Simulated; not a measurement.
# C (Fd-3m): the volume at zero pressure

Where does the pressure of C (Fd-3m) vanish? The run doesn't test whether this is the element's stable form.

Method: DFT r²SCAN, scalar-relativistic, plane waves, PAW.

**Measured values to compare with.**

“Characterization of the Materials Synthesized by High Pressure-High Temperature Treatment of a Polymer Derived t-BC2N Ceramic”, 2011, pmc:5448883 quotes, for a powder of C: lattice constant a 3.567 Å.

The results are compared with them further down.

**1. Starting point**

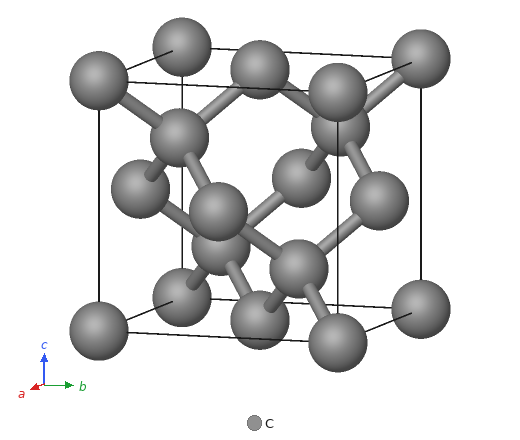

Start, viewed slightly off an axis; carbon grey. Atoms on the faces are drawn again on the opposite ones. The cell drawn here is the conventional one.

Structure file:

```
C
1.0
     0.00000    1.78337    1.78337
     1.78337    0.00000    1.78337
     1.78337    1.78337    0.00000
C
2
Direct
  0.00000 0.00000 0.00000
  0.25000 0.25000 0.25000
```

**2. First run, at the start cell**

input.yaml

```yaml
crystal:
  lattice:
    - [0.0, 1.78337, 1.78337]
    - [1.78337, 0.0, 1.78337]
    - [1.78337, 1.78337, 0.0]
  atoms:
    - { symbol: C, position: [0.0, 0.0, 0.0] }
    - { symbol: C, position: [0.25, 0.25, 0.25] }
basis:
  ecutwfc: 420
  ecutrho_ratio: 4
kpoints:
  mp_grid: { grid: [10, 10, 10] }
hamiltonian:
  xc: pbe
scf:
  occupations: { method: gaussian, width: 0.05 }
output:
  forces: true
  stress: true
  eigenvalues: true
```

The run is started by

```sh
$ dft run input.yaml --threads 1 --pin off --max-ram 2560MiB --backend cpu --events-out ev --progress --plain --runs-dir out
```

The log of the run, cut to the lines that bear on the results:

```text
Warning: RAYON_NUM_THREADS=1 ignored (pool sized by the plan → 1); use --threads N
[...]
Pseudopotentials: kind: paw
Pseudopotential: C, paw, valence charge 4, recommended cutoff 420 eV (normal), C.paw
Functional definition: PBE
[...]
Crystal: 2 atoms, lattice volume = 11.344 Å³
Basis set: ecut = 420 eV, 229 PW (Γ), exchange–correlation on 36×36×36 points (8 copies of the dense FFT grid, shifted against one another)
Bands: 8, of which v1, the nominal top of the filled ones, is band 4 counted from 1 (3 counted from 0)
Symmetry: 48 space group operations
Space group: Fd-3m (ITA 227), of the structure as read, at distance tolerance 2.2e-5 Å
k-points: 47 of 1000
[...]
SCF iter   1: F=—  HF=-501.615205 eV  |F-HF|=—  |Δ(HF+E_count)|=         —  Δρ=1.75e-3  dr2=9.03e-5  ethr=1.77e-3  ⟨swp⟩=4.7  Hψ=2445  notcnv=0
[...]
SCF iter   6: F=-501.615326 eV  HF=-501.615326 eV  |F-HF|=8.53e-12  |Δ(HF+E_count)|=  9.60e-11  Δρ=6.07e-7  dr2=1.33e-11  ethr=1.98e-11  ⟨swp⟩=1.2  Hψ=1177  notcnv=0
[...]
SCF converged after 6 iterations
Free energy (F): -501.615326 eV
[...]
E sigma→0 (E₀):  -501.615326 eV
Fermi energy:    15.405264 eV
[...]
--- Forces (eV/Å), atoms counted from 1 ---
  atom   1  C     -0.00000000    -0.00000000    -0.00000000
  atom   2  C     -0.00000000    -0.00000000    -0.00000000
[...]
--- Stress (GPa, compression-positive) ---
        1.764691      -0.000000       0.000000
        0.000000       1.764691       0.000000
       -0.000000       0.000000       1.764691
  P = ⅓ Tr σ = 1.7647 GPa (17.647 kbar)
--- Band table (eV; the first three rows and the last of 47) ---
  k-point 0: bands = ["-8.1626", "13.3165", "13.3165", "13.3165", "18.9104", "18.9104", "18.9104", "26.5945"]
[...]
```

Run time: 0.36 s. Hardware: 1 thread of Intel Xeon Platinum 8559C (Emerald Rapids), shared host; peak memory 0.38 GiB.

In short: volume 5.672 Å³/atom, pressure 1.76 GPa, gap on the mesh 4.18 eV.

**3. A new volume, run 2**

Changes to input.yaml since step 2:

```diff
@@ -2,5 +2,5 @@
   lattice:
-    - [0.0, 1.78337, 1.78337]
-    - [1.78337, 0.0, 1.78337]
-    - [1.78337, 1.78337, 0.0]
+    - [0.0, 1.7903363031, 1.7903363031]
+    - [1.7903363031, 0.0, 1.7903363031]
+    - [1.7903363031, 1.7903363031, 0.0]
   atoms:
```

The run is started by

```sh
$ dft run input.yaml --threads 1 --pin off --max-ram 2560MiB --backend cpu --events-out ev --progress --plain --runs-dir out
```

The log of the run, cut to the lines that bear on the results:

```text
Warning: RAYON_NUM_THREADS=1 ignored (pool sized by the plan → 1); use --threads N
[...]
[... 3 set-up lines as earlier in the session ...]
[...]
Crystal: 2 atoms, lattice volume = 11.477 Å³
Basis set: ecut = 420 eV, 229 PW (Γ), exchange–correlation on 36×36×36 points (8 copies of the dense FFT grid, shifted against one another)
Bands: 8, of which v1, the nominal top of the filled ones, is band 4 counted from 1 (3 counted from 0)
[... 1 set-up line as earlier in the session ...]
Space group: Fd-3m (ITA 227), of the structure as read, at distance tolerance 2.3e-5 Å
k-points: 47 of 1000
[...]
SCF iter   1: F=—  HF=-501.614749 eV  |F-HF|=—  |Δ(HF+E_count)|=         —  Δρ=1.86e-3  dr2=1.42e-4  ethr=1.77e-3  ⟨swp⟩=4.7  Hψ=2443  notcnv=0
[...]
SCF iter   6: F=-501.614862 eV  HF=-501.614862 eV  |F-HF|=2.61e-12  |Δ(HF+E_count)|=  1.74e-10  Δρ=4.83e-7  dr2=1.95e-11  ethr=3.21e-12  ⟨swp⟩=1.1  Hψ=1187  notcnv=0
[...]
SCF converged after 6 iterations
Free energy (F): -501.614862 eV
[...]
E sigma→0 (E₀):  -501.614862 eV
Fermi energy:    15.182604 eV
[...]
--- Forces (eV/Å), atoms counted from 1 ---
  atom   1  C     -0.00000000     0.00000000    -0.00000000
  atom   2  C     -0.00000000     0.00000000     0.00000000
[...]
--- Stress (GPa, compression-positive) ---
       -3.261858       0.000000      -0.000000
       -0.000000      -3.261858       0.000000
        0.000000      -0.000000      -3.261858
  P = ⅓ Tr σ = -3.2619 GPa (-32.619 kbar)
--- Band table (eV; the first three rows and the last of 47) ---
  k-point 0: bands = ["-8.2160", "13.1070", "13.1070", "13.1070", "18.6683", "18.6683", "18.6683", "26.1191"]
[...]
```

Run time: 0.38 s. Hardware: 1 thread of Intel Xeon Platinum 8559C (Emerald Rapids), shared host; peak memory 0.38 GiB.

In short: volume 5.739 Å³/atom, pressure -3.26 GPa, gap on the mesh 4.15 eV.

**4. Next volume, run 3**

Changes to input.yaml since step 3:

```diff
@@ -2,5 +2,5 @@
   lattice:
-    - [0.0, 1.7903363031, 1.7903363031]
-    - [1.7903363031, 0.0, 1.7903363031]
-    - [1.7903363031, 1.7903363031, 0.0]
+    - [0.0, 1.7857710771, 1.7857710771]
+    - [1.7857710771, 0.0, 1.7857710771]
+    - [1.7857710771, 1.7857710771, 0.0]
   atoms:
```

The run is started by

```sh
$ dft run input.yaml --threads 1 --pin off --max-ram 2560MiB --backend cpu --events-out ev --progress --plain --runs-dir out
```

The log of the run, cut to the lines that bear on the results:

```text
Warning: RAYON_NUM_THREADS=1 ignored (pool sized by the plan → 1); use --threads N
[...]
[... 3 set-up lines as earlier in the session ...]
[...]
Crystal: 2 atoms, lattice volume = 11.390 Å³
Basis set: ecut = 420 eV, 229 PW (Γ), exchange–correlation on 36×36×36 points (8 copies of the dense FFT grid, shifted against one another)
Bands: 8, of which v1, the nominal top of the filled ones, is band 4 counted from 1 (3 counted from 0)
[... 2 set-up lines as earlier in the session ...]
k-points: 47 of 1000
[...]
SCF iter   1: F=—  HF=-501.615473 eV  |F-HF|=—  |Δ(HF+E_count)|=         —  Δρ=1.79e-3  dr2=1.07e-4  ethr=1.77e-3  ⟨swp⟩=4.7  Hψ=2444  notcnv=0
[...]
SCF iter   6: F=-501.615614 eV  HF=-501.615614 eV  |F-HF|=7.28e-12  |Δ(HF+E_count)|=  1.28e-10  Δρ=2.34e-7  dr2=2.18e-12  ethr=3.37e-12  ⟨swp⟩=1.5  Hψ=1154  notcnv=0
[...]
SCF converged after 6 iterations
Free energy (F): -501.615614 eV
[...]
E sigma→0 (E₀):  -501.615614 eV
Fermi energy:    15.328348 eV
[...]
--- Forces (eV/Å), atoms counted from 1 ---
  atom   1  C     -0.00000000    -0.00000000     0.00000000
  atom   2  C     -0.00000000     0.00000000    -0.00000000
[...]
--- Stress (GPa, compression-positive) ---
        0.001635       0.000000       0.000000
        0.000000       0.001635       0.000000
        0.000000       0.000000       0.001635
  P = ⅓ Tr σ = 0.0016 GPa (0.016 kbar)
--- Band table (eV; the first three rows and the last of 47) ---
  k-point 0: bands = ["-8.1811", "13.2440", "13.2440", "13.2440", "18.8266", "18.8266", "18.8266", "26.4300"]
[...]
```

Run time: 0.37 s. Hardware: 1 thread of Intel Xeon Platinum 8559C (Emerald Rapids), shared host; peak memory 0.38 GiB.

Result: volume 5.695 Å³/atom, pressure 0.00 GPa, gap on the mesh 4.17 eV.

**5. Another level, run 4**

Changes to input.yaml since step 4:

```diff
@@ -9,8 +9,8 @@
 basis:
-  ecutwfc: 420
+  ecutwfc: 500
   ecutrho_ratio: 4
 kpoints:
-  mp_grid: { grid: [10, 10, 10] }
+  mp_grid: { grid: [12, 12, 12] }
 hamiltonian:
-  xc: pbe
+  xc: r2scan
 scf:
```

The run is started by

```sh
$ dft run input.yaml --threads 1 --pin off --max-ram 2560MiB --backend cpu --events-out ev --progress --plain --runs-dir out
```

The log of the run, cut to the lines that bear on the results:

```text
Warning: RAYON_NUM_THREADS=1 ignored (pool sized by the plan → 1); use --threads N
[...]
[... 1 set-up line as earlier in the session ...]
Pseudopotential: C, paw, valence charge 4, recommended cutoff 500 eV (meta_gga), C.paw
Functional definition: r2SCAN
[...]
Crystal: 2 atoms, lattice volume = 11.390 Å³
Basis set: ecut = 500 eV, 283 PW (Γ), exchange–correlation on 80×80×80 points (64 copies of the dense FFT grid, shifted against one another)
Bands: 8, of which v1, the nominal top of the filled ones, is band 4 counted from 1 (3 counted from 0)
[... 2 set-up lines as earlier in the session ...]
k-points: 72 of 1728
[...]
SCF iter   1: F=—  HF=-503.054730 eV  |F-HF|=—  |Δ(HF+E_count)|=         —  Δρ=8.85e-3  dr2=2.39e-3  dr2_τ=3.77e-1  ethr=1.77e-3  ⟨swp⟩=5.0  Hψ=3848  notcnv=0
[...]
SCF iter   6: F=-503.110113 eV  HF=-503.110113 eV  |F-HF|=9.21e-10  |Δ(HF+E_count)|=   1.83e-7  Δρ=5.79e-6  dr2=1.09e-9  dr2_τ=1.59e-10  ethr=1.25e-9  ⟨swp⟩=5.2  Hψ=2892  notcnv=0
[...]
SCF converged after 6 iterations
Free energy (F): -503.110113 eV
[...]
E sigma→0 (E₀):  -503.110113 eV
Fermi energy:    15.396675 eV
[...]
--- Forces (eV/Å), atoms counted from 1 ---
  atom   1  C     -0.00000000    -0.00000000     0.00000000
  atom   2  C      0.00000000    -0.00000000     0.00000000
[...]
--- Stress (GPa, compression-positive) ---
       -4.191518       0.000000      -0.000000
       -0.000000      -4.191518       0.000000
       -0.000000       0.000000      -4.191518
  P = ⅓ Tr σ = -4.1915 GPa (-41.915 kbar)
--- Band table (eV; the first three rows and the last of 72) ---
  k-point 0: bands = ["-9.4016", "13.2156", "13.2156", "13.2156", "19.0842", "19.0842", "19.0842", "26.8928"]
[...]
```

It took 1 s on 1 thread of Intel Xeon Platinum 8559C (Emerald Rapids), shared host; peak memory 0.42 GiB.

Read off: volume 5.695 Å³/atom, pressure -4.19 GPa, gap on the mesh 4.36 eV.

**6. Next volume, run 5**

Changes to input.yaml since step 5:

```diff
@@ -2,5 +2,5 @@
   lattice:
-    - [0.0, 1.7857710771, 1.7857710771]
-    - [1.7857710771, 0.0, 1.7857710771]
-    - [1.7857710771, 1.7857710771, 0.0]
+    - [0.0, 1.7689801582, 1.7689801582]
+    - [1.7689801582, 0.0, 1.7689801582]
+    - [1.7689801582, 1.7689801582, 0.0]
   atoms:
```

The run is started by

```sh
$ dft run input.yaml --threads 1 --pin off --max-ram 2560MiB --backend cpu --events-out ev --progress --plain --runs-dir out
```

The log of the run, cut to the lines that bear on the results:

```text
Warning: RAYON_NUM_THREADS=1 ignored (pool sized by the plan → 1); use --threads N
[...]
[... 3 set-up lines as earlier in the session ...]
[...]
Crystal: 2 atoms, lattice volume = 11.071 Å³
Basis set: ecut = 500 eV, 283 PW (Γ), exchange–correlation on 80×80×80 points (64 copies of the dense FFT grid, shifted against one another)
Bands: 8, of which v1, the nominal top of the filled ones, is band 4 counted from 1 (3 counted from 0)
[... 2 set-up lines as earlier in the session ...]
k-points: 72 of 1728
[...]
SCF iter   1: F=—  HF=-503.047741 eV  |F-HF|=—  |Δ(HF+E_count)|=         —  Δρ=8.90e-3  dr2=2.42e-3  dr2_τ=4.09e-1  ethr=1.77e-3  ⟨swp⟩=5.1  Hψ=3880  notcnv=0
[...]
SCF iter   6: F=-503.105811 eV  HF=-503.105811 eV  |F-HF|=1.75e-10  |Δ(HF+E_count)|=   9.87e-8  Δρ=2.60e-6  dr2=2.09e-10  dr2_τ=3.80e-11  ethr=1.25e-9  ⟨swp⟩=5.1  Hψ=2876  notcnv=0
[...]
SCF converged after 6 iterations
Free energy (F): -503.105811 eV
[...]
E sigma→0 (E₀):  -503.105811 eV
Fermi energy:    15.947404 eV
[...]
--- Forces (eV/Å), atoms counted from 1 ---
  atom   1  C      0.00000000     0.00000000     0.00000000
  atom   2  C      0.00000000     0.00000000    -0.00000000
[...]
--- Stress (GPa, compression-positive) ---
        8.807741       0.000000       0.000000
       -0.000000       8.807741      -0.000000
       -0.000000      -0.000000       8.807741
  P = ⅓ Tr σ = 8.8077 GPa (88.077 kbar)
--- Band table (eV; the first three rows and the last of 72) ---
  k-point 0: bands = ["-9.2791", "13.7320", "13.7320", "13.7320", "19.6810", "19.6810", "19.6810", "28.0896"]
[...]
```

It took 0.89 s on 1 thread of Intel Xeon Platinum 8559C (Emerald Rapids), shared host; peak memory 0.42 GiB.

Result: volume 5.536 Å³/atom, pressure 8.81 GPa, gap on the mesh 4.43 eV.

**7. Volume adjusted, run 6**

Changes to input.yaml since step 6:

```diff
@@ -2,5 +2,5 @@
   lattice:
-    - [0.0, 1.7689801582, 1.7689801582]
-    - [1.7689801582, 0.0, 1.7689801582]
-    - [1.7689801582, 1.7689801582, 0.0]
+    - [0.0, 1.7801018941, 1.7801018941]
+    - [1.7801018941, 0.0, 1.7801018941]
+    - [1.7801018941, 1.7801018941, 0.0]
   atoms:
```

The run is started by

```sh
$ dft run input.yaml --threads 1 --pin off --max-ram 2560MiB --backend cpu --events-out ev --progress --plain --runs-dir out
```

The log of the run, cut to the lines that bear on the results:

```text
Warning: RAYON_NUM_THREADS=1 ignored (pool sized by the plan → 1); use --threads N
[...]
[... 3 set-up lines as earlier in the session ...]
[...]
Crystal: 2 atoms, lattice volume = 11.281 Å³
Basis set: ecut = 500 eV, 283 PW (Γ), exchange–correlation on 80×80×80 points (64 copies of the dense FFT grid, shifted against one another)
Bands: 8, of which v1, the nominal top of the filled ones, is band 4 counted from 1 (3 counted from 0)
[... 2 set-up lines as earlier in the session ...]
k-points: 72 of 1728
[...]
SCF iter   1: F=—  HF=-503.055216 eV  |F-HF|=—  |Δ(HF+E_count)|=         —  Δρ=8.85e-3  dr2=2.38e-3  dr2_τ=3.87e-1  ethr=1.77e-3  ⟨swp⟩=5.0  Hψ=3859  notcnv=0
[...]
SCF iter   6: F=-503.111524 eV  HF=-503.111524 eV  |F-HF|=6.41e-10  |Δ(HF+E_count)|=   1.54e-7  Δρ=4.88e-6  dr2=7.63e-10  dr2_τ=1.11e-10  ethr=1.25e-9  ⟨swp⟩=5.1  Hψ=2890  notcnv=0
[...]
SCF converged after 6 iterations
Free energy (F): -503.111524 eV
[...]
E sigma→0 (E₀):  -503.111524 eV
Fermi energy:    15.580665 eV
[...]
--- Forces (eV/Å), atoms counted from 1 ---
  atom   1  C      0.00000000     0.00000000    -0.00000000
  atom   2  C     -0.00000000     0.00000000    -0.00000000
[...]
--- Stress (GPa, compression-positive) ---
        0.035021       0.000000      -0.000000
        0.000000       0.035021       0.000000
        0.000000      -0.000000       0.035021
  P = ⅓ Tr σ = 0.0350 GPa (0.350 kbar)
--- Band table (eV; the first three rows and the last of 72) ---
  k-point 0: bands = ["-9.3608", "13.3881", "13.3881", "13.3881", "19.2838", "19.2838", "19.2838", "27.2929"]
[...]
```

Run time: 0.95 s. Hardware: 1 thread of Intel Xeon Platinum 8559C (Emerald Rapids), shared host; peak memory 0.42 GiB.

This gives: volume 5.641 Å³/atom, pressure 0.04 GPa, gap on the mesh 4.39 eV.

**8. The runs together**

```csv
run,functional,volume (Å³/atom),pressure (GPa),energy from the first of its functional (meV/atom),k mesh
1,PBE,5.672,1.76,0.0,10×10×10
2,PBE,5.739,-3.26,0.2,10×10×10
3,PBE,5.695,0.00,-0.1,10×10×10
4,r2SCAN,5.695,-4.19,0.0,12×12×12
5,r2SCAN,5.536,8.81,2.2,12×12×12
6,r2SCAN,5.641,0.04,-0.7,12×12×12
```

The functional changes along the chain: a cheaper one finds the volume first.

**9. Summary of results**

| quantity | value |
| --- | --- |
| volume | 5.641 Å³/atom |
| pressure | 0.04 GPa |
| conventional cell | a = 3.560 Å, b = 3.560 Å, c = 3.560 Å, α = 90.00°, β = 90.00°, γ = 90.00° |
| gap on the mesh | 4.39 eV |

In words: The volume went from 5.67 to 5.64 Å³/atom (-0.5 %), where 0.04 GPa is left. Against the measured lattice constant a of C, 3.567 Å (powder; quoted in “Characterization of the Materials Synthesized by High Pressure-High Temperature Treatment of a Polymer Derived t-BC2N Ceramic”, 2011, pmc:5448883), the calculated 3.560 Å is off by -0.2 %. The calculation has no thermal expansion or zero-point motion.

These are semilocal Kohn-Sham gaps, which aren't the measured quantity. Such gaps usually fall short of the measured ones.
